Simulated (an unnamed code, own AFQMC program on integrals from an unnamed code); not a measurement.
**H₂O₂ (singlet): quantum Monte Carlo beside coupled cluster at distance O1–O2 = 4.809 Å, cc-pVDZ**

Aim: compute H₂O₂ (singlet) with auxiliary-field quantum Monte Carlo on the same integrals as coupled cluster, and set the energies side by side.

Program: unnamed code, Gaussian basis, and an in-house AFQMC program on its integrals; all values are calculated. Level of theory: cc-pVDZ, frozen cores. These are calculated values, not measurements.

The runs, in order: PBE (unrestricted); r2SCAN (unrestricted); PBE0 (unrestricted); B3LYP (unrestricted); wB97M-V (unrestricted); B2PLYP (unrestricted); CCSD(T) on RHF; Phaseless AFQMC, CISD trial on RHF; UHF; CCSD(T) on UHF; Phaseless AFQMC, CISD trial on UHF.

4 further runs of the same task are left out: 4 that didn't finish.

## (1) What is computed

The geometry derives from a PBE0/def2-TZVP stationary point (not a proven minimum). One bond is set to the value named and the two fragments are kept rigid.

4 atoms, charge 0, spin multiplicity 1.

Atoms are counted from 1 here; the program's logs count them from 0.

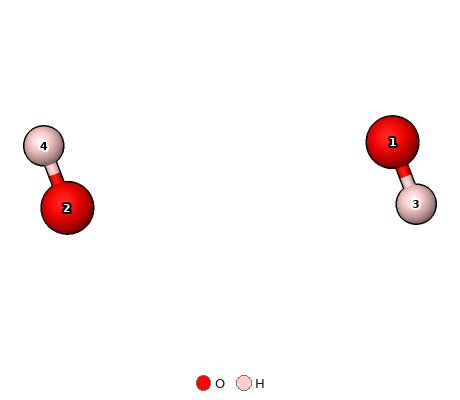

The geometry (oxygen red, hydrogen pink); atoms are numbered from 1 in the order of the file.

## (2) PBE (unrestricted)

The input, in.yaml:

```yaml
crystal:
  periodic: [false, false, false]
  atoms:
    - {symbol: O, position_ang: [0.000000, -0.471390, 2.357840]}
    - {symbol: O, position_ang: [0.000000, 0.471390, -2.357840]}
    - {symbol: H, position_ang: [0.000000, 0.430249, 2.696865]}
    - {symbol: H, position_ang: [0.000000, -0.430249, -2.696865]}
basis:
  gaussian: {orbitals: cc-pVDZ}
magnetization: {spin_polarized: true, initial_magnetization: 0}
hamiltonian: {xc: {name: PBE}}
output: {orbitals: {seedname: orbitals}}
```

Started as:

```
$ dft run in.yaml --threads 1 --pin off --events-out ev --progress --plain --max-ram 1382MiB
```

Standard output:

```text
Functional definition: PBE
  name "PBE"
  cite "Perdew, Burke & Ernzerhof, Phys. Rev. Lett. 77, 3865 (1996) doi:10.1103/PhysRevLett.77.3865"
  parent pbe
  parameter kappa = 0.804
  parameter beta = 0.06672455060314922
  exchange = pbe_x(kappa = kappa, mu = beta*pi^2/3)
  correlation = pbe_c(beta = beta)
386 factors; their error is unknown
mean field evaluation 1: about -4112.4728 eV, gradient 2.7e1 eV
mean field evaluation 2: about -4109.9897 eV, gradient 3.7e1 eV
mean field evaluation 4: about -4098.3046 eV, gradient 3.7e1 eV
mean field evaluation 8: about -4115.0568 eV, gradient 7.8e-6 eV
mean field evaluation 16: about -4116.4746 eV, gradient 2.1e0 eV
mean field evaluation 32: about -4116.7996 eV, gradient 1.2e-2 eV
mean field evaluation 64: about -4116.7965 eV, gradient 3.3e-2 eV
mean field evaluation 96: about -4116.7928 eV, gradient 9.7e-2 eV
mean field evaluation 128: about -4116.1013 eV, gradient 3.9e-2 eV
mean field evaluation 160: about -4116.0948 eV, gradient 1.5e-2 eV
mean field evaluation 192: about -4116.6614 eV, gradient 1.1e0 eV
mean field evaluation 224: about -4116.7995 eV, gradient 7.4e-4 eV
mean field evaluation 256: about -4116.7987 eV, gradient 1.6e-2 eV
mean field evaluation 288: about -4116.7938 eV, gradient 3.0e-2 eV
mean field -4116.79956767 eV, -151.2895936448 hartree, gradient 2.6e-6 eV, S^2 1.002918; 29 other end points of the search recorded, 0 dependent functions left out
reference -4116.79959038 eV, -151.2895944796 hartree; 9, 9 occupied and 29, 29 virtual orbitals, 386 factors
Total energy: -4116.79959038 eV, -151.2895944796 hartree
```

Wall time 9.5 s (1 thread of AMD EPYC 7R13 (Zen 3), shared host).

From the report: ⟨S²⟩ of the determinant 1.003 (pure singlet: 0.00). The determinant is far from a pure spin state, so its energy mixes those of several spin states (harmless only where they are near-degenerate, as at dissociation).

## (3) r2SCAN (unrestricted)

Changes to in.yaml since step 2:

```diff
@@ -10,3 +10,2 @@
 magnetization: {spin_polarized: true, initial_magnetization: 0}
-hamiltonian: {xc: {name: PBE}}
-output: {orbitals: {seedname: orbitals}}
+hamiltonian: {xc: {name: r2SCAN}}
```

Same command.

Standard output:

```text
Functional definition: r2SCAN
  name "r2SCAN"
  cite "Furness, Kaplan, Ning, Perdew & Sun, J. Phys. Chem. Lett. 11, 8208 (2020) doi:10.1021/acs.jpclett.0c02405"
  cite "Furness, Kaplan, Ning, Perdew & Sun, J. Phys. Chem. Lett. 11, 9248 (2020) doi:10.1021/acs.jpclett.0c03077"
  parent r2scan
  parameter k0 = 0.174
  parameter k1 = 0.065
  parameter a1 = 4.9479
  exchange = r2scan_x(k0 = k0, k1 = k1, a1 = a1)
  correlation = r2scan_c
386 factors; their error is unknown
mean field evaluation 1: about -4114.8514 eV, gradient 2.4e1 eV
mean field evaluation 2: about -4112.6132 eV, gradient 3.3e1 eV
mean field evaluation 4: about -4101.0789 eV, gradient 3.6e1 eV
mean field evaluation 8: about -4118.0324 eV, gradient 3.8e0 eV
mean field evaluation 16: about -4119.5763 eV, gradient 4.6e-1 eV
mean field evaluation 32: about -4119.5768 eV, gradient 2.6e-5 eV
mean field evaluation 64: about -4119.5697 eV, gradient 2.1e-6 eV
mean field evaluation 96: about -4119.5768 eV, gradient 3.6e-4 eV
mean field evaluation 128: about -4117.9976 eV, gradient 4.7e0 eV
mean field evaluation 160: about -4118.0751 eV, gradient 5.3e-6 eV
mean field evaluation 192: about -4119.5753 eV, gradient 2.1e-2 eV
mean field evaluation 224: about -4117.3678 eV, gradient 2.9e0 eV
mean field evaluation 256: about -4119.5789 eV, gradient 9.8e-2 eV
mean field -4119.57683366 eV, -151.3916562874 hartree, gradient 9.1e-6 eV, S^2 1.004980; 25 other end points of the search recorded, 0 dependent functions left out
reference -4119.57684034 eV, -151.3916565329 hartree; 9, 9 occupied and 29, 29 virtual orbitals, 386 factors
Total energy: -4119.57684034 eV, -151.3916565329 hartree
```

It took 26 s on 1 thread of AMD EPYC 7R13 (Zen 3), shared host.

From the report: ⟨S²⟩ of the determinant 1.005 (pure singlet: 0.00). The determinant is far from a pure spin state, so its energy mixes those of several spin states (harmless only where they are near-degenerate, as at dissociation).

## (4) PBE0 (unrestricted)

Changes to in.yaml since step 3:

```diff
@@ -10,2 +10,3 @@
 magnetization: {spin_polarized: true, initial_magnetization: 0}
-hamiltonian: {xc: {name: r2SCAN}}
+hamiltonian: {xc: {name: PBE0}}
+output: {orbitals: {seedname: orbitals}}
```

Launched as before.

Standard output:

```text
Functional definition: PBE0
  name "PBE0"
  cite "Adamo & Barone, J. Chem. Phys. 110, 6158 (1999) doi:10.1063/1.478522"
  cite "Perdew, Burke & Ernzerhof, Phys. Rev. Lett. 77, 3865 (1996) doi:10.1103/PhysRevLett.77.3865"
  parent pbe
  parameter a = 0.25
  parameter kappa = 0.804
  parameter beta = 0.06672455060314922
  exchange = (1 - a)*pbe_x(kappa = kappa, mu = beta*pi^2/3) + a*exact_x
  correlation = pbe_c(beta = beta)
350 factors; integrals over basis functions are off by at most 6.5e-4 eV
mean field evaluation 1: about -4111.8585 eV, gradient 2.2e1 eV
mean field evaluation 2: about -4111.7338 eV, gradient 2.3e1 eV
mean field evaluation 4: about -4113.5686 eV, gradient 1.8e-1 eV
mean field evaluation 8: about -4113.6520 eV, gradient 2.6e-2 eV
mean field evaluation 16: about -4114.2506 eV, gradient 3.8e0 eV
mean field evaluation 32: about -4117.2314 eV, gradient 4.1e-1 eV
mean field evaluation 64: about -4117.2318 eV, gradient 2.2e-3 eV
mean field evaluation 96: about -4117.2251 eV, gradient 4.1e-1 eV
mean field evaluation 128: about -4117.2260 eV, gradient 1.5e-2 eV
mean field evaluation 160: about -4114.7463 eV, gradient 2.3e-4 eV
mean field evaluation 192: about -4117.2303 eV, gradient 2.1e-2 eV
mean field -4117.23199418 eV, -151.3054850261 hartree, gradient 2.6e-6 eV, S^2 1.003751; 16 other end points of the search recorded, 0 dependent functions left out
reference -4117.23201160 eV, -151.3054856661 hartree; 9, 9 occupied and 29, 29 virtual orbitals, 350 factors
Total energy: -4117.23201160 eV, -151.3054856661 hartree
```

Run time: 7.5 s. Hardware: 1 thread of AMD EPYC 7R13 (Zen 3), shared host.

From the report: ⟨S²⟩ of the determinant 1.004 (pure singlet: 0.00). The determinant is far from a pure spin state, so its energy mixes those of several spin states (harmless only where they are near-degenerate, as at dissociation).

## (5) B3LYP (unrestricted)

Changes to in.yaml since step 4:

```diff
@@ -10,3 +10,2 @@
 magnetization: {spin_polarized: true, initial_magnetization: 0}
-hamiltonian: {xc: {name: PBE0}}
-output: {orbitals: {seedname: orbitals}}
+hamiltonian: {xc: {name: B3LYP}}
```

Same command.

Standard output:

```text
Functional definition: B3LYP
  name "B3LYP"
  cite "Stephens, Devlin, Chabalowski & Frisch, J. Phys. Chem. 98, 11623 (1994) doi:10.1021/j100096a001"
  cite "Becke, Phys. Rev. A 38, 3098 (1988) doi:10.1103/PhysRevA.38.3098"
  cite "Lee, Yang & Parr, Phys. Rev. B 37, 785 (1988) doi:10.1103/PhysRevB.37.785"
  cite "Vosko, Wilk & Nusair, Can. J. Phys. 58, 1200 (1980) doi:10.1139/p80-159"
  parameter a0 = 0.2
  parameter ax = 0.72
  parameter ac = 0.81
  exchange = (1 - a0 - ax)*slater_x + ax*b88_x + a0*exact_x
  correlation = (1 - ac)*vwn_rpa_c + ac*lyp_c
350 factors; integrals over basis functions are off by at most 6.5e-4 eV
mean field evaluation 1: about -4116.2887 eV, gradient 2.4e1 eV
mean field evaluation 2: about -4115.7062 eV, gradient 2.8e1 eV
mean field evaluation 4: about -4118.3730 eV, gradient 1.7e-1 eV
mean field evaluation 8: about -4118.4390 eV, gradient 7.3e-2 eV
mean field evaluation 16: about -4119.7420 eV, gradient 4.4e0 eV
mean field evaluation 32: about -4121.5412 eV, gradient 1.6e-2 eV
mean field evaluation 64: about -4121.5347 eV, gradient 3.7e-1 eV
mean field evaluation 96: about -4121.5417 eV, gradient 7.3e-3 eV
mean field evaluation 128: about -4118.4173 eV, gradient 1.1e-4 eV
mean field evaluation 160: about -4121.5414 eV, gradient 1.4e-2 eV
mean field evaluation 192: about -4121.5190 eV, gradient 2.5e0 eV
mean field -4121.54168606 eV, -151.4638632813 hartree, gradient 4.3e-6 eV, S^2 1.003395; 18 other end points of the search recorded, 0 dependent functions left out
reference -4121.54185935 eV, -151.4638696495 hartree; 9, 9 occupied and 29, 29 virtual orbitals, 350 factors
Total energy: -4121.54185935 eV, -151.4638696495 hartree
```

Wall time 7 s (1 thread of AMD EPYC 7R13 (Zen 3), shared host).

From the report: ⟨S²⟩ of the determinant 1.003 (pure singlet: 0.00). The determinant is far from a pure spin state, so its energy mixes those of several spin states (harmless only where they are near-degenerate, as at dissociation).

## (6) wB97M-V (unrestricted)

Changes to in.yaml since step 5:

```diff
@@ -10,2 +10,3 @@
 magnetization: {spin_polarized: true, initial_magnetization: 0}
-hamiltonian: {xc: {name: B3LYP}}
+hamiltonian: {xc: {name: wB97M-V}}
+output: {orbitals: {seedname: orbitals}}
```

Launched as before.

Standard output:

```text
Functional definition: wB97M-V
  name "wB97M-V"
  cite "Mardirossian & Head-Gordon, J. Chem. Phys. 144, 214110 (2016) doi:10.1063/1.4952647"
  cite "Becke, J. Chem. Phys. 107, 8554 (1997) doi:10.1063/1.475007"
  cite "Vydrov & Van Voorhis, J. Chem. Phys. 133, 244103 (2010) doi:10.1063/1.3521275"
  # Of w^i u^j: cxij and so on, Table III.
  parameter omega = 0.3/bohr
  parameter cx = 0.15
  parameter cx01 = 1.007
  parameter cx10 = 0.259
  parameter css00 = 0.443
  parameter css04 = -1.437
  parameter css10 = -4.535
  parameter css20 = -3.390
  parameter css43 = 4.278
  parameter cos00 = 1.000
  parameter cos10 = 1.358
  parameter cos20 = 2.924
  parameter cos21 = -8.812
  parameter cos60 = -1.390
  parameter cos61 = 9.142
  parameter b = 6.0
  parameter c = 0.01
  gx(w, u) = 1 - cx + cx01*u + cx10*w
  gss(w, u) = css00 + css04*u^4 + css10*w + css20*w^2 + css43*w^4*u^3
  gos(w, u) = cos00 + cos10*w + (cos20 + cos21*u)*w^2 + (cos60 + cos61*u)*w^6
  exchange = spin_sum(e_x_unif_sr(omega)*gx(b97_w, b97_u_x)) + cx*exact_x_sr(omega) + exact_x_lr(omega)
  correlation = spin_sum(e_c_pw_mod_same_spin*gss(b97_w, b97_u_same))
      + integral(e_c_pw_mod_opposite_spin*gos(b97_w_opposite, b97_u_opposite)) + vv10(b, c)
350 factors; integrals over basis functions are off by at most 6.5e-4 eV
90 factors; integrals over basis functions are off by at most 8.0e-5 eV
mean field evaluation 1: about -4113.8953 eV, gradient 2.0e1 eV
mean field evaluation 2: about -4114.5823 eV, gradient 1.5e1 eV
mean field evaluation 4: about -4115.3241 eV, gradient 5.6e-1 eV
mean field evaluation 8: about -4115.3736 eV, gradient 3.0e-2 eV
mean field evaluation 16: about -4115.3736 eV, gradient 1.3e-4 eV
mean field evaluation 32: about -4120.0757 eV, gradient 3.2e-1 eV
mean field evaluation 64: about -4120.0758 eV, gradient 9.4e-5 eV
mean field evaluation 96: about -4120.0756 eV, gradient 3.6e-3 eV
mean field -4120.07582867 eV, -151.4099940160 hartree, gradient 8.4e-6 eV, S^2 1.003638; 8 other end points of the search recorded, 0 dependent functions left out
reference -4120.07585438 eV, -151.4099949606 hartree; 9, 9 occupied and 29, 29 virtual orbitals, 350 factors
Total energy: -4120.07585438 eV, -151.4099949606 hartree
```

Run time: 18 s. Hardware: 1 thread of AMD EPYC 7R13 (Zen 3), shared host.

From the report: ⟨S²⟩ of the determinant 1.004 (pure singlet: 0.00). The determinant is far from a pure spin state, so its energy mixes those of several spin states (harmless only where they are near-degenerate, as at dissociation).

## (7) B2PLYP (unrestricted)

Changes to in.yaml since step 6:

```diff
@@ -10,3 +10,3 @@
 magnetization: {spin_polarized: true, initial_magnetization: 0}
-hamiltonian: {xc: {name: wB97M-V}}
-output: {orbitals: {seedname: orbitals}}
+hamiltonian: {xc: {name: B2PLYP}}
+correlation: {electrons: outside_noble_gas}
```

Launched as before.

Standard output:

```text
Functional definition: B2PLYP
  name "B2PLYP"
  cite "Grimme, J. Chem. Phys. 124, 034108 (2006) doi:10.1063/1.2148954"
  cite "Becke, Phys. Rev. A 38, 3098 (1988) doi:10.1103/PhysRevA.38.3098"
  cite "Lee, Yang & Parr, Phys. Rev. B 37, 785 (1988) doi:10.1103/PhysRevB.37.785"
  parameter a = 0.53
  parameter c = 0.27
  exchange = (1 - a)*b88_x + a*exact_x
  correlation = (1 - c)*lyp_c + c*(mp2_os + mp2_ss)
350 factors; integrals over basis functions are off by at most 6.5e-4 eV
mean field evaluation 1: about -4108.6873 eV, gradient 1.9e1 eV
mean field evaluation 2: about -4108.7015 eV, gradient 1.9e1 eV
mean field evaluation 4: about -4109.9633 eV, gradient 4.8e-1 eV
mean field evaluation 8: about -4109.9670 eV, gradient 3.1e-2 eV
mean field evaluation 16: about -4112.2955 eV, gradient 7.8e0 eV
mean field evaluation 32: about -4115.5511 eV, gradient 5.5e-3 eV
mean field evaluation 64: about -4115.5066 eV, gradient 1.6e0 eV
mean field evaluation 96: about -4115.5511 eV, gradient 7.9e-2 eV
mean field evaluation 128: about -4115.5511 eV, gradient 1.0e-3 eV
mean field evaluation 160: about -4115.5497 eV, gradient 3.8e-1 eV
mean field -4115.55112686 eV, -151.2437142914 hartree, gradient 9.3e-12 eV, S^2 1.005135; 9 other end points of the search recorded, 0 dependent functions left out
2 core orbitals not correlated: weight in the atoms' cores, before any rotation towards them, 1.000 or more for the frozen orbitals, at most 0.000 for the correlated occupied ones
reference -4115.55123827 eV, -151.2437183856 hartree; 7, 7 occupied and 29, 29 virtual orbitals, 350 factors
second order -9.56466954 eV of doubles, -0.00000000 eV of singles
Total energy: -4118.13369905 eV, -151.3386220687 hartree
```

Run time: 8 s. Hardware: 1 thread of AMD EPYC 7R13 (Zen 3), shared host.

From the report: ⟨S²⟩ of the determinant 1.005 (pure singlet: 0.00). The determinant is far from a pure spin state, so its energy mixes those of several spin states (harmless only where they are near-degenerate, as at dissociation).

## (8) CCSD(T) on RHF

Changes to in.yaml since step 7:

```diff
@@ -9,4 +9,3 @@
   gaussian: {orbitals: cc-pVDZ}
-magnetization: {spin_polarized: true, initial_magnetization: 0}
-hamiltonian: {xc: {name: B2PLYP}}
-correlation: {electrons: outside_noble_gas}
+magnetization: {spin_polarized: false}
+correlation: {method: ccsd_t, electrons: outside_noble_gas, hamiltonian_folder: ham}
```

Launched as before.

Standard output:

```text
Functional definition: HF
  name "HF"
  cite "Fock, Z. Phys. 61, 126 (1930) doi:10.1007/BF01340294"
  parent pbe
  exchange = exact_x
  correlation = 0
350 factors; integrals over basis functions are off by at most 6.5e-4 eV
mean field evaluation 1: about -4093.1347 eV, gradient 2.1e1 eV
mean field evaluation 2: about -4093.1350 eV, gradient 2.1e1 eV
mean field evaluation 4: about -4094.0864 eV, gradient 1.5e0 eV
mean field evaluation 8: about -4094.0934 eV, gradient 1.9e-4 eV
mean field evaluation 16: about -4094.0932 eV, gradient 2.5e-1 eV
mean field evaluation 32: about -4094.0757 eV, gradient 6.8e-3 eV
mean field evaluation 64: about -4094.0728 eV, gradient 1.6e-1 eV
mean field evaluation 96: about -4094.0579 eV, gradient 1.8e-1 eV
mean field evaluation 128: about -4094.0931 eV, gradient 5.9e-2 eV
mean field evaluation 160: about -4094.0266 eV, gradient 1.2e-6 eV
mean field evaluation 192: about -4094.0755 eV, gradient 2.4e-1 eV
mean field evaluation 224: about -4094.0816 eV, gradient 2.2e0 eV
mean field evaluation 256: about -4094.0816 eV, gradient 2.2e0 eV
mean field evaluation 288: about -4094.0267 eV, gradient 3.5e-2 eV
mean field -4094.09341160 eV, -150.4551578000 hartree, gradient 1.1e-6 eV, S^2 0.000000; 16 other end points of the search recorded, 0 dependent functions left out; unrestricted orbitals would lower it
determinant -4094.09341160 eV, -150.4551578000 hartree, with singles and doubles -4109.23003514 eV, -151.0114184551 hartree
determinant -4094.07569295 eV, -150.4545066516 hartree, with singles and doubles -4109.22209990 eV, -151.0111268407 hartree
determinant -4094.02753383 eV, -150.4527368366 hartree, with singles and doubles -4109.20794386 eV, -151.0106066156 hartree
determinant -4094.02662124 eV, -150.4527032995 hartree, with singles and doubles -4109.20751498 eV, -151.0105908546 hartree
determinant -4094.09341160 eV, -150.4551578000 hartree, with singles and doubles -4110.77908688 eV, -151.0683450565 hartree
determinant -4094.07569295 eV, -150.4545066516 hartree, with singles and doubles -4110.77779539 eV, -151.0682975952 hartree
determinant -4094.02753383 eV, -150.4527368366 hartree, with singles and doubles -4110.77051825 eV, -151.0680301655 hartree
determinant -4094.02662124 eV, -150.4527032995 hartree, with singles and doubles -4110.77044213 eV, -151.0680273682 hartree
mean field evaluation 320: about -4094.0934 eV, gradient 1.5e-4 eV
mean field evaluation 352: about -4103.1597 eV, gradient 1.1e-1 eV
mean field evaluation 384: about -4094.0934 eV, gradient 5.4e-3 eV
mean field evaluation 416: about -4103.1611 eV, gradient 4.1e-4 eV
mean field evaluation 448: about -4103.1594 eV, gradient 1.4e-4 eV
mean field evaluation 480: about -4103.1527 eV, gradient 5.7e-1 eV
mean field evaluation 512: about -4103.1594 eV, gradient 4.5e-3 eV
mean field evaluation 544: about -4094.0244 eV, gradient 4.8e-1 eV
unrestricted determinant -4103.16110814 eV, -150.7883895015 hartree, S^2 1.0090
2 core orbitals not correlated: weight in the atoms' cores, before any rotation towards them, 1.000 or more for the frozen orbitals, at most 0.000 for the correlated occupied ones
reference -4094.09341160 eV, -150.4551578000 hartree; 7, 7 occupied and 29, 29 virtual orbitals, 350 factors
second order -22.73869486 eV of doubles, -0.00000000 eV of singles
cycle   1  -11.99070945 eV  change    -3.0e0 eV  update   1.5e-1
cycle   2  -13.33803012 eV  change    -1.3e0 eV  update   1.1e-1
cycle   3  -14.14107530 eV  change   -8.0e-1 eV  update   9.2e-2
cycle   4  -14.70677598 eV  change   -5.7e-1 eV  update   7.6e-2
cycle   5  -15.13662410 eV  change   -4.3e-1 eV  update   6.3e-2
cycle   6  -15.47279491 eV  change   -3.4e-1 eV  update   5.1e-2
cycle   7  -16.82717157 eV  change    -1.4e0 eV  update   4.1e-2
cycle   8  -16.52588383 eV  change    3.0e-1 eV  update   5.5e-3
cycle   9  -16.64573556 eV  change   -1.2e-1 eV  update   6.0e-3
cycle  10  -16.70510712 eV  change   -5.9e-2 eV  update   1.6e-3
cycle  11  -16.69003190 eV  change    1.5e-2 eV  update   7.8e-4
cycle  12  -16.68658849 eV  change    3.4e-3 eV  update   2.2e-4
cycle  13  -16.68311247 eV  change    3.5e-3 eV  update   9.6e-5
cycle  14  -16.68459881 eV  change   -1.5e-3 eV  update   1.1e-4
cycle  15  -16.68588213 eV  change   -1.3e-3 eV  update   4.8e-5
cycle  16  -16.68573830 eV  change    1.4e-4 eV  update   1.5e-5
cycle  17  -16.68566744 eV  change    7.1e-5 eV  update   7.7e-6
cycle  18  -16.68567623 eV  change   -8.8e-6 eV  update   5.1e-6
cycle  19  -16.68566376 eV  change    1.2e-5 eV  update   4.1e-6
cycle  20  -16.68566913 eV  change   -5.4e-6 eV  update   3.8e-6
cycle  21  -16.68566426 eV  change    4.9e-6 eV  update   3.6e-6
cycle  22  -16.68568228 eV  change   -1.8e-5 eV  update   1.4e-6
cycle  23  -16.68568053 eV  change    1.7e-6 eV  update   5.1e-7
perturbative correction -2.30192026 eV, -0.0845940093 hartree
WARN: the results are in doubt because among natural orbitals full CI differs from the method by +0.145 eV
Total energy: -4113.08101239 eV, -151.1529392588 hartree
In doubt: among natural orbitals full CI differs from the method by +0.145 eV
```

It took 2.8 s on 1 thread of AMD EPYC 7R13 (Zen 3), shared host.

From the report: correlation -18.9876 eV; T1 0.024; largest double amplitude 0.85. The program marks this result as in doubt; its last lines say why.

This run also writes the integrals to the folder ham.

(Part 1 of 2 ends here.)
